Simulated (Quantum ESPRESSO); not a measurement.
# Atoms in Cu₃Pd

Cu₃Pd (space group Pm3̄m, No. 221), with a = 3.720 Å. The picture shows the structure after relaxing cell and atoms with PBE in Quantum ESPRESSO.

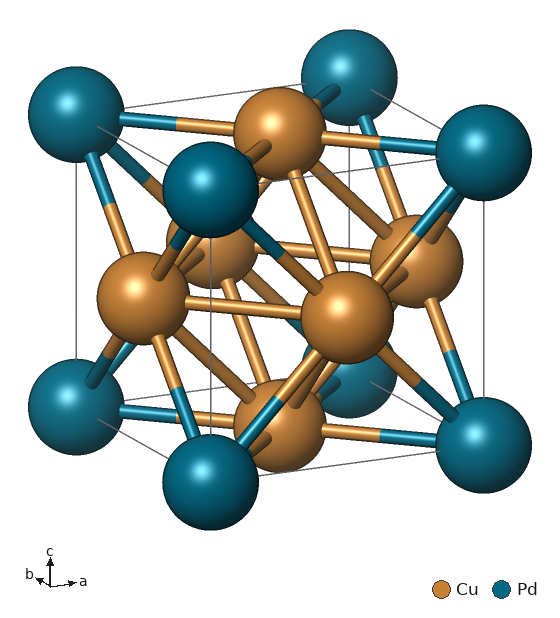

Thin lines mark the conventional cell.

Around each Cu lie eight Cu and four Pd, at the corners of a regular cuboctahedron, 2.63 Å away. Each Pd has twelve Cu neighbours, 2.63 Å away, at the corners of a regular cuboctahedron.

With 1 formula unit in a cell of 51.5 Å³ the density is 9.58 g/cm³.

Measured cost: 47 s on 8 MPI ranks of Arm Neoverse V2, shared host (Quantum ESPRESSO's pw.x, cell relaxation, PBE, Cu3Pd, 4 atoms, k-mesh 8×8×8, cutoff 884.4 eV).

[This study's Quantum ESPRESSO runs used version 7.5.]
